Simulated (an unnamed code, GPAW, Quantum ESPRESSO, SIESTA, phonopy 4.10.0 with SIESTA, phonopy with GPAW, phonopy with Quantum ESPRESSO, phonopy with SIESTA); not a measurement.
# Lithium (Im-3m): phonons from several programs, part 2 of 2

Aim: the phonons of Lithium (Im-3m) from the forces of several programs and bases.

Quantum ESPRESSO 7.5; DFT PBE, scalar-relativistic, plane waves, PseudoDojo norm-conserving pseudopotentials (first level; the others are named where they enter).

So far, highest frequency (cm⁻¹): step 5 (force constants by phonopy, Quantum ESPRESSO PBE (own cell)) 338; step 7 (force constants by phonopy, GPAW PBE dzp) 349.

## 10. From forces to phonons, SIESTA PBE DZP

Level of this step: DFT PBE, numerical atomic orbitals (DZP), PseudoDojo norm-conserving pseudopotentials converted to PSML (phonopy 4.10.0 with SIESTA).

File phonons.py:

```python
import numpy as np
import phonopy

ph = phonopy.load('phonopy_disp.yaml', produce_fc=False, is_nac=False)
f = np.load('forces.npy')
ph.forces = f - f.mean(axis=1, keepdims=True)
ph.produce_force_constants()
ph.symmetrize_force_constants()
ph.run_mesh([3, 3, 3], is_gamma_center=True)
for q, w, x in zip(ph.mesh.qpoints, ph.mesh.weights, ph.mesh.frequencies):
    print('q', np.round(q, 4), 'weight', w, 'THz', np.round(x, 3))
ph.run_mesh([15, 15, 15], is_gamma_center=True)
ph.run_thermal_properties(temperatures=[100, 300], cutoff_frequency=0.05)
for t, F, S, C in zip(*ph.thermal_properties.thermal_properties):
    print(f'T {t:.0f} K  F {F:.3f} kJ/mol  S {S:.3f} J/K/mol  Cv {C:.3f} J/K/mol')
```

Command:

```bash
> python phonons.py
```

The log of the run:

```text
q [0. 0. 0.] weight 1 THz [-0.  0.  0.]
q [0.3333 0.     0.    ] weight 12 THz [1.599 5.172 8.922]
q [-0.3333  0.3333  0.    ] weight 8 THz [4.381 9.231 9.231]
q [0.3333 0.3333 0.3333] weight 6 THz [8.245 8.853 8.853]
T 100 K  F 3.755 kJ/mol  S 7.151 J/K/mol  Cv 11.782 J/K/mol
T 300 K  F 0.184 kJ/mol  S 26.892 J/K/mol  Cv 22.343 J/K/mol
```

Worked out from the results:

```
share of modes beyond 3i cm⁻¹ on the dense interpolated mesh       : 0.0039
lowest frequency on the path                                       : -34.28 cm⁻¹
lowest mode on the q mesh (acoustic ones at the zone centre apart) : 53.34 cm⁻¹
```

Frequencies (cm⁻¹) at each irreducible wavevector; negative means imaginary. Frequencies by wavevector:

```
       q (fractions)  star  mode 1  mode 2  mode 3
               0 0 0     1       0       0       0
          0.3333 0 0    12   53.34   172.5   297.6
    -0.3333 0.3333 0     8   146.2   307.9   307.9
0.3333 0.3333 0.3333     6     275   295.3   295.3
```

Phonopy, no LO-TO term. The phonon branches at the labelled points (cm⁻¹):

```
    point  branch 1  branch 2  branch 3
        Γ         0         0         0
        H       344       344       344
        N        90       186       358
        Γ         0         0         0
        P       270       270       270
        H       344       344       344
jump to P       270       270       270
        N        90       186       358
```

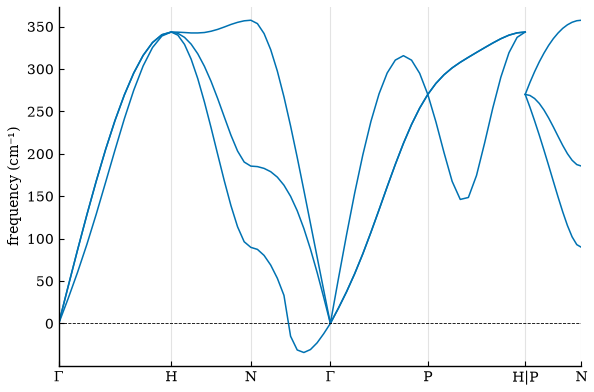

Phonon branches along the path.

The thermal lines of the log leave the imaginary modes out and are not taken as results.

The highest mode goes from 338 cm⁻¹ in the first level to 358 cm⁻¹ in the same cell. Between the solved points the interpolation dips to 34i cm⁻¹, which a larger supercell would have to confirm.

## 11. The two compared: Quantum ESPRESSO PBE PseudoDojo 66 (own cell) and SIESTA PBE DZP

Modes are paired by rank here, not by symmetry.

Numbers from this step:

```yaml
root_mean_square_difference: 12.06 cm⁻¹
largest_difference: 16.55 cm⁻¹
root_mean_square_difference_on_the_path: 11.7 cm⁻¹
largest_difference_on_the_path: 19.1 cm⁻¹
```

Mode numbers are those of the first run; the acoustic modes at Γ are left out. Frequencies side by side, by row:

```
q (reciprocal lattice)  mode  Quantum ESPRESSO PBE PseudoDojo 66 (own cell) (cm⁻¹)  SIESTA PBE DZP (cm⁻¹)
            0.3333 0 0     1                                                 46.88                  53.34
            0.3333 0 0     2                                                 165.2                  172.5
            0.3333 0 0     3                                                   282                  297.6
      -0.3333 0.3333 0     1                                                 143.6                  146.2
      -0.3333 0.3333 0     2                                                 291.4                  307.9
      -0.3333 0.3333 0     3                                                 291.4                  307.9
  0.3333 0.3333 0.3333     1                                                 260.5                    275
  0.3333 0.3333 0.3333     2                                                 285.2                  295.3
  0.3333 0.3333 0.3333     3                                                 285.2                  295.3
```

Lines: Quantum ESPRESSO PBE PseudoDojo 66 (own cell). Phonon branches along the path, in cm⁻¹:

```
point  branch 1  branch 2  branch 3
    Γ         0         0         0
    H       331       331       331
    N        88       176       338
    Γ         0         0         0
    P       255       255       255
    H       331       331       331
    P       255       255       255
    N        88       176       338
```

The same for SIESTA PBE DZP:

(Unchanged from step 10.)

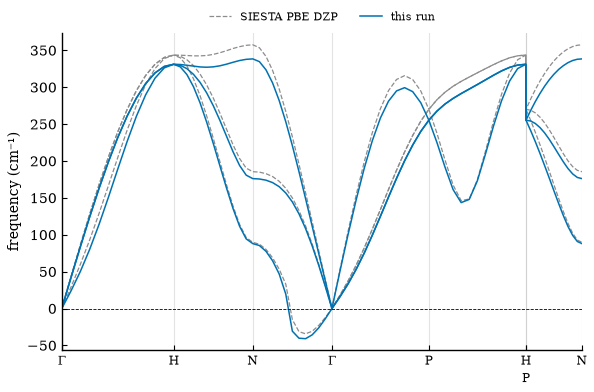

Phonon branches along the path; dashed: SIESTA PBE DZP.

Differences on the mesh leave out the acoustic modes at Γ and count each listed wavevector once.

The largest difference on the solved modes is 16.6 cm⁻¹, 4.9 % of the first level's highest frequency, between 291 and 308 cm⁻¹ as paired by rank.

## 12. The ladder

Results are set side by side.

No LO-TO term in any row. Ladder, by row:

```
                                        level  volume (Å³/atom)  highest (cm⁻¹)  mean of the real modes (cm⁻¹)  deepest imaginary point, path included (cm⁻¹; 0: none)  zero-point energy (eV/cell)  supercell
Quantum ESPRESSO PBE PseudoDojo 66 (own cell)             20.29           338.4                          214.5                                                   -40.9                            –      3x3x3
                                 GPAW PBE dzp             20.29           348.6                          228.3                                                     -20                            –      3x3x3
                               SIESTA PBE DZP             20.29           357.5                          223.9                                                   -34.3                            –      3x3x3
```

The highest mode spans 338.4 to 357.5 cm⁻¹ over the rows.

## 13. What came out

```json
{
  "space group after relaxation": "Im-3m",
  "lowest mode on the q mesh (acoustic ones at the zone centre apart) (first level)": "46.9 cm⁻¹",
  "highest frequency, Quantum ESPRESSO PBE PseudoDojo 66 (own cell)": "338.4 cm⁻¹",
  "highest frequency, GPAW PBE dzp": "348.6 cm⁻¹",
  "highest frequency, SIESTA PBE DZP": "357.5 cm⁻¹"
}
```

**Reading.** In the first level's cell, SIESTA PBE DZP misses Quantum ESPRESSO PBE PseudoDojo 66 by 3.6 %, and GPAW PBE dzp, the farthest, misses it by 5.2 % of its highest frequency (root mean square). With Quantum ESPRESSO PBE, Lithium is stable on the wavevectors solved, and its spectrum reaches 338 cm⁻¹. GPAW PBE dzp and SIESTA PBE DZP stand 3.6 % apart by the same measure. Where modes are paired by rank, a crossing of modes can hide larger changes than these shares show. These are harmonic frequencies at zero temperature: anharmonic shifts and linewidths and thermal expansion are left out. In a metal the frequencies hang on the k mesh and the smearing, most of all near Kohn anomalies. The q mesh stands for a supercell only 8.9 Å across, so branches between the solved wavevectors are rough. The electrons are smeared by 0.1 eV in the forces, which acts like an electron temperature; in a metal or semimetal, modes can move by several per cent with it and with the k mesh.

Measured cost of this study's runs, whether or not they are used above (PBE, Li), on shared hosts:

| program | run | atoms | k-mesh | cutoff | basis | supercell | hardware | wall time |
| --- | --- | --- | --- | --- | --- | --- | --- | --- |
| unnamed code | SCF | 1 | 8×8×8 | 420 eV | – | – | 4 threads of Arm Neoverse V1 | 0.24 s |

[Host names and launcher messages were left out of these logs when they were recorded.]

[Logs are printed without paths, hosts, clocks, repeated set-up lines and the standing remarks that a program may print on its own settings, such as how far it seeks lower states.]

[Hosts, paths, dates, database ids (printed as entryN), source tags and the programs' standing remarks are cut or masked in the printed files.]
